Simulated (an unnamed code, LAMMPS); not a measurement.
# Amorphous Al2O3 (175 atoms) in motion

How do the atoms of amorphous Al2O3 (175 atoms) move, and what local order do they keep?

Method: Kohn-Sham DFT, RPBE, PAW (set soft_2), plane waves, in the unnamed code.

**What experiment says.** The density of powdered alumina glass made by anodizing aluminium was measured with a helium pycnometer at room temperature (“Structure of alumina glass”, 2022, PMC8752723): density 3.05 g/cm³; number of O about Al 4.73 (by 27Al MAS NMR).

**1. Set-up**

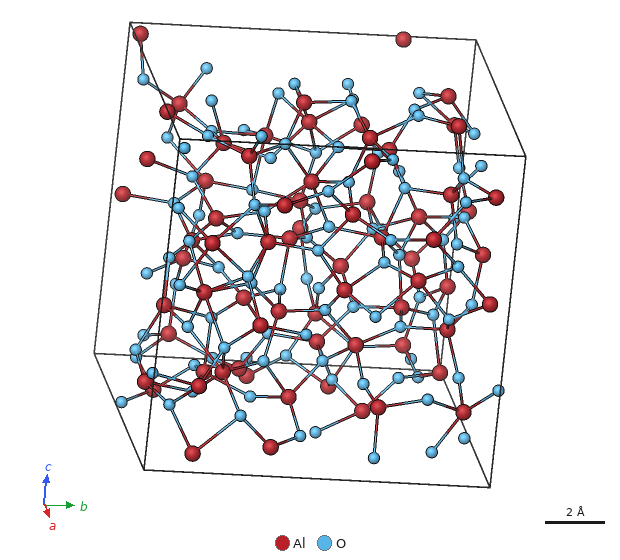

The starting structure, seen slightly off an axis (aluminium red, oxygen blue). Bonds to atoms that aren't drawn are left out. Some periodic images of atoms are drawn too.

The cell holds 175 atoms: 70 Al and 105 O. Its edges and angles: a = 12.116 Å, b = 12.116 Å, c = 12.116 Å, α = 90.0°, β = 90.0°, γ = 90.0°. 175 atoms (70 Al, 105 O) placed at random at 3 g/cm³, melted at 5000 K for 10 ps at fixed volume with the Morse and Coulomb pair potential with partial charges (Pedone, Malavasi, Menziani, Cormack and Segre, J. Phys. Chem. B 110, 11780 (2006)). Quenched from 5000 K to 300 K at 50 K/ps and fixed volume, held 10 ps at zero pressure.

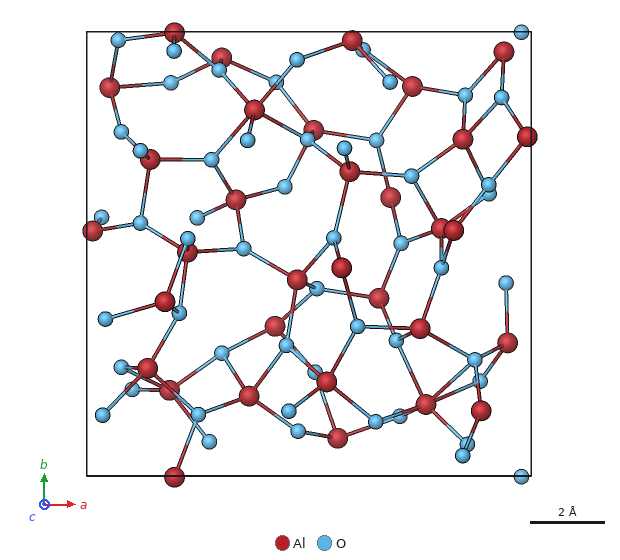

A slice 6 Å thick through the middle of the cell. Bonds to atoms that aren't drawn are left out.

What the set-up can't give: The quench rate of 50 K/ps is many orders above laboratory rates, so the cell is likely richer in defects and strain than a real sample. The network of bonds at the start is that of the classical potential that made the cell. Sampling is at Γ alone, for a cell whose shortest periodic width is 12 Å.

**2. The classical run that made the cell**

A classical potential supplies the starting structure, since it reaches far longer times than DFT.

This step: classical MD, Morse and Coulomb pair potential with partial charges (Pedone, Malavasi, Menziani, Cormack and Segre, J. Phys. Chem. B 110, 11780 (2006)) (LAMMPS 22 Jul 2025 - Update 4).

Input file in.lmp:

```
# melt-quench of Al70O105
units metal
atom_style charge
boundary p p p
region box block 0 12.5485 0 12.5485 0 12.5485
create_box 2 box
mass 1 26.9815   # Al
mass 2 15.9990   # O
create_atoms 1 random 70 47849 NULL overlap 1.5 maxtry 2000
create_atoms 2 random 105 47856 NULL overlap 1.5 maxtry 2000
pair_style hybrid/overlay pedone 5.5 coul/long 8.0
pair_coeff * * coul/long
pair_coeff 1 2 pedone 0.361581 1.900442 2.164818 0.9   # Al-O
pair_coeff 2 2 pedone 0.042395 1.379316 3.618701 22   # O-O
set type 1 charge 1.8
set type 2 charge -1.2
kspace_style pppm 1.0e-4
neigh_modify delay 0 every 1 check yes
thermo_style custom step time temp pe press density
thermo_modify norm yes
timestep 0.002
thermo 100
min_style cg
minimize 1e-4 1e-4 200 2000
reset_timestep 0
velocity all create 5000 47850 mom yes dist gaussian
fix lim all nve/limit 0.05
fix lan all langevin 5000 5000 0.2 47851 zero yes
thermo 500
run 1000 post no
unfix lim
unfix lan
thermo 833
fix md all nvt temp 5000 5000 0.2
run 5000 post no
unfix md
thermo 4700
fix md all nvt temp 5000 300 0.2
run 47000 post no
unfix md
thermo 1666
fix md all npt temp 300 300 0.2 iso 0 0 2
run 5000 post no
unfix md
write_dump all custom glass.dump id type xs ys zs modify sort id
```

Started as:

```console
$ lmp -in in.lmp -log none -nocite
```

Numbers of over 12 decimals in the logs are rounded to 6 here.

What it wrote:

```text
LAMMPS (22 Jul 2025 - Update 4)
Created orthogonal box = (0 0 0) to (12.5485 12.5485 12.5485)
Created 70 atoms
Created 105 atoms
PPPM initialization ...
  G vector (1/distance) = 0.38985953
  grid = 15 15 15
  estimated relative force accuracy = 3.8273685e-05
   Step          Time           Temp          PotEng         Press         Density
         0   0              0             -1.1496497      796752.81      2.9989656
        72   0.144          0             -13.430857     -79365.38       2.9989656
Minimization stats:
  Stopping criterion = energy tolerance
[... 17 lines left out ...]
[... 1 line left out ...]
   Step          Time           Temp          PotEng         Press         Density
[... 12 lines left out ...]
   Step          Time           Temp          PotEng         Press         Density
[... 1 line left out ...]
     53312   106.624        333.82368     -13.564215      7086.0285      3.3257301
     54978   109.956        335.86098     -13.572253      3527.731       3.3294295
     56644   113.288        284.08245     -13.56909       2393.8813      3.3189687
     58000   116            327.20444     -13.574643      3967.6295      3.3313674
```

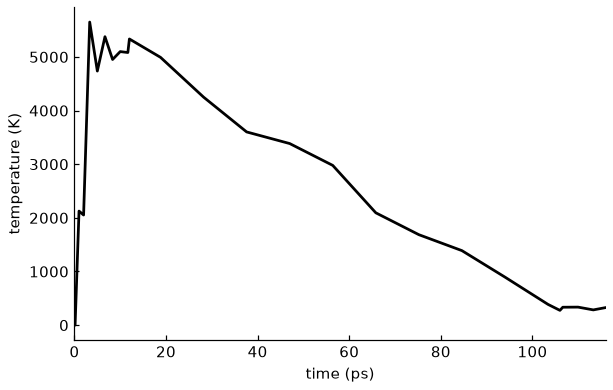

Temperature against time.

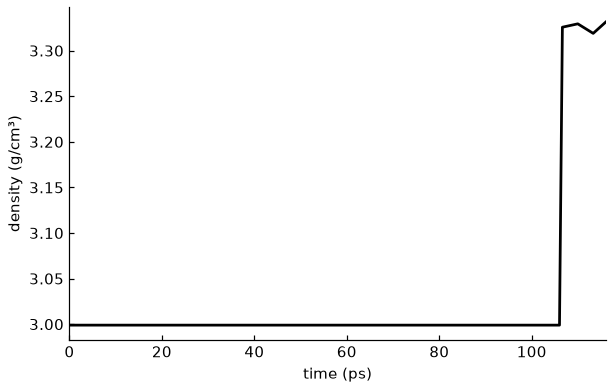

Density, plotted against time.

**3. Dynamics started at 300 K**

A Nosé–Hoover thermostat steers the temperature while disturbing the dynamics little. The time step is 1.0 fs.

Input file input.yaml:

```yaml
crystal:
  lattice:
    - [12.11643, 0.0, 0.0]
    - [0.0, 12.11643, 0.0]
    - [0.0, 0.0, 12.11643]
  atoms:
    - { symbol: Al, position: [0.19202, 0.66323, 0.79356] }
    - { symbol: Al, position: [0.14297, 0.71208, 0.54516] }
    - { symbol: Al, position: [0.76334, 0.16082, 0.4618] }
    - { symbol: Al, position: [0.84648, 0.75763, 0.55763] }
    - { symbol: Al, position: [0.45159, 0.55555, 0.2241] }
    - { symbol: Al, position: [0.96742, 0.13803, 0.24926] }
    - { symbol: Al, position: [0.5425, 0.69139, 0.05387] }
    - { symbol: Al, position: [0.17608, 0.39202, 0.74111] }
    - { symbol: Al, position: [0.10664, 0.14831, 0.79958] }
    - { symbol: Al, position: [0.68382, 0.62639, 0.29918] }
    - { symbol: Al, position: [0.19758, 0.99725, 0.55118] }
    - { symbol: Al, position: [0.53766, 0.22466, 0.1451] }
    - { symbol: Al, position: [0.36537, 0.17978, 0.47974] }
    - { symbol: Al, position: [0.99129, 0.76309, 0.73318] }
    - { symbol: Al, position: [0.3359, 0.62123, 0.41536] }
    - { symbol: Al, position: [0.65752, 0.39981, 0.38043] }
    - { symbol: Al, position: [0.06933, 0.02138, 0.99102] }
    - { symbol: Al, position: [0.15926, 0.59533, 0.20885] }
    - { symbol: Al, position: [0.01345, 0.55119, 0.41225] }
    - { symbol: Al, position: [0.73288, 0.87644, 0.37621] }
    - { symbol: Al, position: [0.00412, 0.79065, 0.99178] }
    - { symbol: Al, position: [0.29035, 0.63108, 0.03681] }
    - { symbol: Al, position: [0.67242, 0.45166, 0.1292] }
    - { symbol: Al, position: [0.42372, 0.33674, 0.33545] }
    - { symbol: Al, position: [0.59333, 0.0287, 0.94055] }
    - { symbol: Al, position: [0.4736, 0.44135, 0.53768] }
    - { symbol: Al, position: [0.75022, 0.33153, 0.61849] }
    - { symbol: Al, position: [0.36594, 0.24083, 0.77754] }
    - { symbol: Al, position: [0.94279, 0.33285, 0.79686] }
    - { symbol: Al, position: [0.96134, 0.56681, 0.94855] }
    - { symbol: Al, position: [0.52928, 0.43041, 0.96711] }
    - { symbol: Al, position: [0.93073, 0.66638, 0.2001] }
    [... 137 atom lines left out ...]
    - { symbol: O, position: [0.30412, 0.27642, 0.38203] }
    - { symbol: O, position: [0.45366, 0.76374, 0.93629] }
    - { symbol: O, position: [0.45498, 0.14592, 0.70272] }
    - { symbol: O, position: [0.78215, 0.47744, 0.05148] }
    - { symbol: O, position: [0.44946, 0.2938, 0.53729] }
    - { symbol: O, position: [0.51792, 0.42158, 0.39883] }
kpoints:
  mp_grid: { grid: [1, 1, 1] }
hamiltonian:
  xc: rpbe
scf:
  occupations: { method: gaussian, width: 0.025 }
output:
  forces: true
md:
  timestep: 1.0
  n_steps: 84
  ensemble: nvt_nose_hoover
  temperature: 300
  initial_velocities: maxwell_boltzmann
  seed: 2622
```

Started as:

```console
$ dft run input.yaml --threads 4 --pin off --max-ram 8192MiB --backend cpu --events-out ev --progress --plain --runs-dir out
```

What it wrote:

```text
Warning: md: disabling space-group detection — thermal motion breaks the input geometry's symmetry, so no spatial operation reduces the k-mesh or symmetrises the density; time reversal is kept, so that k and −k are solved as one point where they differ and the mesh holds both, and exact exchange and, on two spinor components, a DFT+U term hold to it where the run has them: [...]
Engine: dft, x86_64-unknown-linux-gnu
Pseudopotentials: kind: paw
Pseudopotential: Al, paw, valence charge 3, recommended cutoff 420 eV (normal), Al.paw
Pseudopotential: O, paw, valence charge 6, recommended cutoff 420 eV (normal), O.paw
[... 5 lines on functional and potentials left out ...]
Crystal: 175 atoms, lattice volume = 1778.787 Å³
Basis set: ecut = 420 eV, 34697 PW (Γ), exchange–correlation on 162×162×162 points (8 copies of the dense FFT grid, shifted against one another)
Bands: 595, of which v1, the nominal top of the filled ones, is band 420 counted from 1 (419 counted from 0)
Symmetry: 1 space group operations
k-points: 1
[... 7 lines on functional and potentials left out ...]
Initial density: superposition of atomic densities (neutral atoms: chi_scale 0, normalization atom), corrected by the library's trained network
Initial wavefunctions: pseudopotential atomic-orbital guess
Functional: x = rpbe, c = pbe(β = 0.066725)
SCF iter   1: F=—  HF=-97805.804580 eV  |F-HF|=—  |Δ(HF+E_count)|=         —  Δρ=4.83e-3  dr2=4.71e-1  ethr=1.77e-3  ⟨swp⟩=6.0  Hψ=2681  notcnv=0  defer=75
preconditioner: auto → Resta (q_TF=auto, 2.408 Å⁻¹)  ε∞=3.4  [insulator: Δε(μ)=3.875 eV  Ē_g=16.338 eV  σ=0.025 eV  W_gap=1.00  n_scr=436 (ndim 8)  ℏωp=25.5 eV  f_vac=0.021  D(μ)=0.00/eV (n_scr^D=0)  ε∞_Penn≈3.4]
SCF iter   2: F=—  HF=-97805.718270 eV  |F-HF|=—  |Δ(HF+E_count)|=   8.63e-2  Δρ=2.38e-3  dr2=6.44e-2  ethr=5.60e-5  ⟨swp⟩=3.0  Hψ=1062  notcnv=0  defer=168
SCF iter   3: F=—  HF=-97805.722945 eV  |F-HF|=—  |Δ(HF+E_count)|=   4.68e-3  Δρ=9.50e-4  dr2=1.82e-2  ethr=7.66e-6  ⟨swp⟩=2.0  Hψ=752  notcnv=0  defer=168
SCF iter   4: F=—  HF=-97805.725216 eV  |F-HF|=—  |Δ(HF+E_count)|=   2.27e-3  Δρ=2.48e-4  dr2=9.73e-4  ethr=2.17e-6  ⟨swp⟩=2.0  Hψ=760  notcnv=0  defer=168
SCF iter   5: F=—  HF=-97805.725729 eV  |F-HF|=—  |Δ(HF+E_count)|=   5.13e-4  Δρ=1.45e-4  dr2=3.12e-4  ethr=1.16e-7  ⟨swp⟩=2.0  Hψ=845  notcnv=0  defer=168
SCF iter   6: F=—  HF=-97805.725895 eV  |F-HF|=—  |Δ(HF+E_count)|=   1.66e-4  Δρ=2.77e-5  dr2=1.54e-5  ethr=3.72e-8  ⟨swp⟩=2.0  Hψ=757  notcnv=0  defer=168
SCF iter   7: F=—  HF=-97805.731467 eV  |F-HF|=—  |Δ(HF+E_count)|=   5.57e-3  Δρ=2.76e-5  dr2=9.92e-6  ethr=1.84e-9  ⟨swp⟩=2.0  Hψ=1015  notcnv=0  defer=168
SCF iter   8: F=—  HF=-97805.731468 eV  |F-HF|=—  |Δ(HF+E_count)|=   1.17e-6  Δρ=7.72e-6  dr2=7.34e-7  ethr=1.18e-9  ⟨swp⟩=2.0  Hψ=764  notcnv=0  defer=168
SCF iter   9: F=—  HF=-97805.731469 eV  |F-HF|=—  |Δ(HF+E_count)|=   8.20e-7  Δρ=3.65e-6  dr2=1.75e-7  ethr=8.74e-11  ⟨swp⟩=2.0  Hψ=847  notcnv=0  defer=168
SCF iter  10: F=-97805.731469 eV  HF=-97805.731469 eV  |F-HF|=1.52e-8  |Δ(HF+E_count)|=   1.72e-9  Δρ=1.70e-6  dr2=3.84e-8  ethr=1.19e-11  ⟨swp⟩=4.0  Hψ=1567  notcnv=0
SCF 1 converged in 10 iterations: F = -97805.731469 eV  dr2 = 3.84e-8
  greatest PAW one-centre occupation: 0.874 electrons in one spin orbital (limit 2), on the O atom at site 144 (counted from 0), in its partial waves of l = 0
md step     0: t =     0.00 fs  T =   300.0 K  F+E_penalty+E_count = -97805.73146856 eV  E_kin = 6.747372 eV  conserved = -97798.98409662 eV  (10 SCF iters)
[... from here on, the SCF cycles and remarks between the steps are left out ...]
md step     1: t =     1.00 fs  T =   305.8 K  F+E_penalty+E_count = -97805.86181616 eV  E_kin = 6.877215 eV  conserved = -97798.98459817 eV  (8 SCF iters)
md step     2: t =     2.00 fs  T =   317.2 K  F+E_penalty+E_count = -97806.12108354 eV  E_kin = 7.135147 eV  conserved = -97798.98589911 eV  (8 SCF iters)
md step     3: t =     3.00 fs  T =   333.5 K  F+E_penalty+E_count = -97806.48817575 eV  E_kin = 7.500163 eV  conserved = -97798.98785244 eV  (8 SCF iters)
md step     4: t =     4.00 fs  T =   353.1 K  F+E_penalty+E_count = -97806.93156728 eV  E_kin = 7.940897 eV  conserved = -97798.99020493 eV  (8 SCF iters)
md step     5: t =     5.00 fs  T =   374.3 K  F+E_penalty+E_count = -97807.41326590 eV  E_kin = 8.419535 eV  conserved = -97798.99265081 eV  (4 SCF iters)
md step     6: t =     6.00 fs  T =   395.6 K  F+E_penalty+E_count = -97807.89361574 eV  E_kin = 8.896564 eV  conserved = -97798.99489077 eV  (4 SCF iters)
md step     7: t =     7.00 fs  T =   415.1 K  F+E_penalty+E_count = -97808.33607077 eV  E_kin = 9.335517 eV  conserved = -97798.99667422 eV  (4 SCF iters)
md step     8: t =     8.00 fs  T =   431.6 K  F+E_penalty+E_count = -97808.71121544 eV  E_kin = 9.706980 eV  conserved = -97798.99783192 eV  (3 SCF iters)
md step     9: t =     9.00 fs  T =   444.2 K  F+E_penalty+E_count = -97808.99951476 eV  E_kin = 9.991341 eV  conserved = -97798.99829559 eV  (4 SCF iters)
md step    10: t =    10.00 fs  T =   452.6 K  F+E_penalty+E_count = -97809.19248284 eV  E_kin = 10.179977 eV  conserved = -97798.99810181 eV  (9 SCF iters)
md step    11: t =    11.00 fs  T =   456.8 K  F+E_penalty+E_count = -97809.29218907 eV  E_kin = 10.274773 eV  conserved = -97798.99738183 eV  (4 SCF iters)
md step    12: t =    12.00 fs  T =   457.3 K  F+E_penalty+E_count = -97809.30930507 eV  E_kin = 10.286207 eV  conserved = -97798.99632693 eV  (3 SCF iters)
md step    13: t =    13.00 fs  T =   454.9 K  F+E_penalty+E_count = -97809.26017850 eV  E_kin = 10.230464 eV  conserved = -97798.99514066 eV  (3 SCF iters)
md step    14: t =    14.00 fs  T =   450.2 K  F+E_penalty+E_count = -97809.16361646 eV  E_kin = 10.126245 eV  conserved = -97798.99399860 eV  (4 SCF iters)
md step    15: t =    15.00 fs  T =   444.3 K  F+E_penalty+E_count = -97809.03807907 eV  E_kin = 9.991976 eV  conserved = -97798.99301898 eV  (3 SCF iters)
md step    16: t =    16.00 fs  T =   437.7 K  F+E_penalty+E_count = -97808.89978485 eV  E_kin = 9.843918 eV  conserved = -97798.99224387 eV  (3 SCF iters)
md step    17: t =    17.00 fs  T =   431.1 K  F+E_penalty+E_count = -97808.76190679 eV  E_kin = 9.695341 eV  conserved = -97798.99165329 eV  (3 SCF iters)
md step    18: t =    18.00 fs  T =   424.9 K  F+E_penalty+E_count = -97808.63469817 eV  E_kin = 9.556615 eV  conserved = -97798.99119432 eV  (4 SCF iters)
md step    19: t =    19.00 fs  T =   419.5 K  F+E_penalty+E_count = -97808.52614323 eV  E_kin = 9.435824 eV  conserved = -97798.99081458 eV  (3 SCF iters)
md step    20: t =    20.00 fs  T =   415.2 K  F+E_penalty+E_count = -97808.44266953 eV  E_kin = 9.339450 eV  conserved = -97798.99048433 eV  (9 SCF iters)
md step    21: t =    21.00 fs  T =   412.3 K  F+E_penalty+E_count = -97808.38955894 eV  E_kin = 9.272778 eV  conserved = -97798.99020645 eV  (4 SCF iters)
md step    22: t =    22.00 fs  T =   410.8 K  F+E_penalty+E_count = -97808.37089048 eV  E_kin = 9.239833 eV  conserved = -97798.99001867 eV  (3 SCF iters)
md step    23: t =    23.00 fs  T =   411.0 K  F+E_penalty+E_count = -97808.38905058 eV  E_kin = 9.242915 eV  conserved = -97798.98996934 eV  (4 SCF iters)
[...]
md step    77: t =    77.00 fs  T =   404.3 K  F+E_penalty+E_count = -97809.64156931 eV  E_kin = 9.093528 eV  conserved = -97798.99329822 eV  (3 SCF iters)
md step    78: t =    78.00 fs  T =   405.8 K  F+E_penalty+E_count = -97809.69937518 eV  E_kin = 9.127715 eV  conserved = -97798.99401760 eV  (3 SCF iters)
md step    79: t =    79.00 fs  T =   407.4 K  F+E_penalty+E_count = -97809.75771478 eV  E_kin = 9.162621 eV  conserved = -97798.99469322 eV  (4 SCF iters)
md step    80: t =    80.00 fs  T =   408.5 K  F+E_penalty+E_count = -97809.80609346 eV  E_kin = 9.187849 eV  conserved = -97798.99521200 eV  (9 SCF iters)
md step    81: t =    81.00 fs  T =   408.8 K  F+E_penalty+E_count = -97809.83636091 eV  E_kin = 9.195327 eV  conserved = -97798.99550502 eV  (4 SCF iters)
md step    82: t =    82.00 fs  T =   408.2 K  F+E_penalty+E_count = -97809.84386781 eV  E_kin = 9.180461 eV  conserved = -97798.99554813 eV  (3 SCF iters)
md step    83: t =    83.00 fs  T =   406.5 K  F+E_penalty+E_count = -97809.82788820 eV  E_kin = 9.142544 eV  conserved = -97798.99535970 eV  (3 SCF iters)
md step    84: t =    84.00 fs  T =   403.9 K  F+E_penalty+E_count = -97809.79132588 eV  E_kin = 9.084464 eV  conserved = -97798.99499987 eV  (9 SCF iters)
SCF converged after 9 iterations
Free energy (F): -97809.791326 eV
Harris-Foulkes:  -97809.791326 eV  (|F-HF|=1.39e-8)
Internal energy: -97809.791326 eV  (E = F + TS)
E sigma→0 (E₀):  -97809.791326 eV
Fermi energy:    8.255174 eV
--- Per-component energies (eV) ---
  E_band       = -518.668797
  E_kinetic    = 20689.040004
  E_local      = -42453.741761  (includes V_loc(G=0)·N_el)
  E_nonlocal   = 5616.597371
  E_hartree    = 15908.761890
  E_xc         = -10752.067485
  E_vxc        = -12158.699098  (∫ρ·V_xc dr)
  E_paw        = -49736.922897  (= ΣΔE_a)
  E_vpaw       = -4029.653797  (= ΣTr[D̂ρ^β])
  E_aug_tail   = 0.263043  (compensation charges beyond the density's cutoff)
  E_ewald      = -37078.318560
  E_core_change = -3.402930  (= ΣΔE_core)
  E_smearing   = -0.000000  (= −TS)
  E_closure    = 0.000000  (closes the sum)
  Σ components = -97809.791326   (vs F -97809.791326, Δ=0.00e0)
--- Forces (eV/Å), atoms counted from 1 ---
  atom   1  Al    -0.64728656     0.22304517     0.58046129
  atom   2  Al    -0.70791619     0.99421820     0.47022908
  atom   3  Al     1.72513724    -0.26454554     1.76472872
  atom   4  Al     0.65667045     0.46252905    -0.37585828
  atom   5  Al     0.43382224    -1.00688130     0.44576708
  atom   6  Al    -0.49888590     0.19813756    -0.46753683
  atom   7  Al    -0.34683758    -0.34389976    -0.38529861
  atom   8  Al    -1.50095538    -0.29257994     0.49442883
  atom   9  Al    -1.63861368    -0.76405874     0.96078600
  atom  10  Al    -0.99519051    -0.61417490     0.49456459
  atom  11  Al     0.37513818     1.45541413    -1.65238557
  atom  12  Al    -0.49893680    -0.01176403    -1.80887763
  atom  13  Al     0.06431596    -0.34291218    -0.58933544
  atom  14  Al    -1.27755138    -0.89341794    -1.36485798
[...]
atom 174  O      0.20550339     1.18279561     0.28727122
  atom 175  O     -0.53133996    -0.50571299     0.82962392
  max |Σ_I F_I| component: 1.34e-4 eV/Å
--- MD trajectory: 84 steps, t = 0.0 → 84.0 fs ---
  final state: T = 403.9 K   F+E_penalty+E_count = -97809.79132588 eV   E_kin = 9.084464 eV
  conserved energy: peak-to-peak 1.420e-2 eV (8.114e-5 eV/atom) over 84.0 fs
```

Elapsed: 17 min, on 4 threads of Intel Xeon Platinum 8259CL at 2.50GHz (Skylake/Cascade Lake), shared host; peak memory 3 GiB; 65 min of CPU time.

The column dr2 measures how far the density is from self-consistency, as an energy; F and HF (Harris–Foulkes) agree once it is small.

The program notes that it switched symmetry off.

The trajectory, sampled:

```tsv
time (fs)	T (K)	potential (meV/atom)	conserved (meV/atom)
0.0	300	0.0	0.00
6.0	396	-12.4	-0.06
11.0	457	-20.3	-0.08
17.0	431	-17.3	-0.04
22.0	411	-15.1	-0.03
28.0	431	-18.2	-0.05
34.0	441	-20.3	-0.06
39.0	409	-17.0	-0.04
45.0	391	-15.6	-0.03
50.0	430	-21.4	-0.06
56.0	432	-22.7	-0.06
62.0	408	-20.6	-0.04
67.0	420	-22.9	-0.07
73.0	407	-22.1	-0.05
78.0	406	-22.7	-0.06
84.0	404	-23.2	-0.06
```

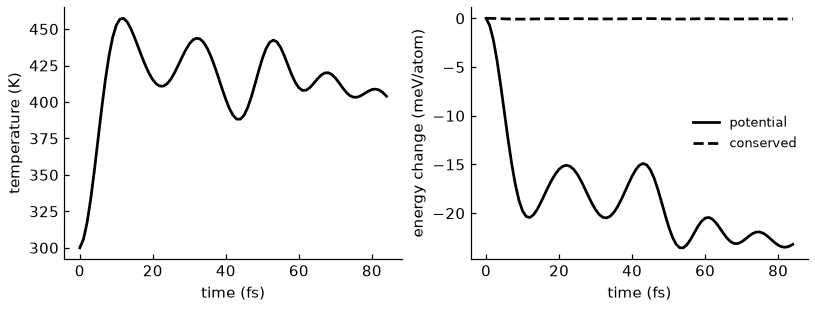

Temperature and energies against time.

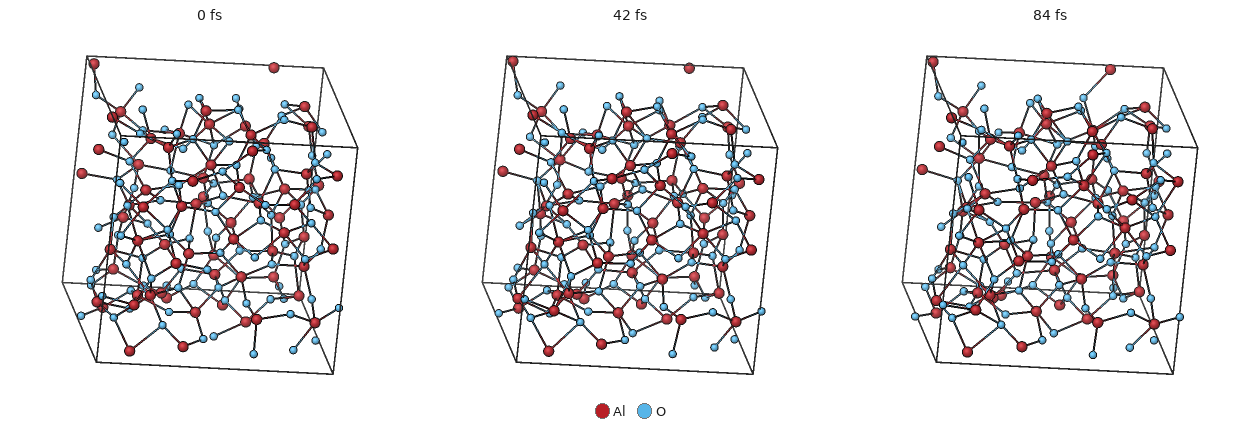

3 frames of the run. Bonds to atoms that aren't drawn are left out.

Mean square displacement from the first frame to the last: Al 0.051 Å², O 0.061 Å².

(Part 1 of 2 ends here.)

[Logs are printed without paths, hosts, clocks, repeated set-up lines and the standing remarks that a program may print on its own settings, such as how far it seeks lower states.]

[Hosts, paths, dates, database ids (printed as entryN), source tags and the programs' standing remarks are cut or masked in the printed files.]
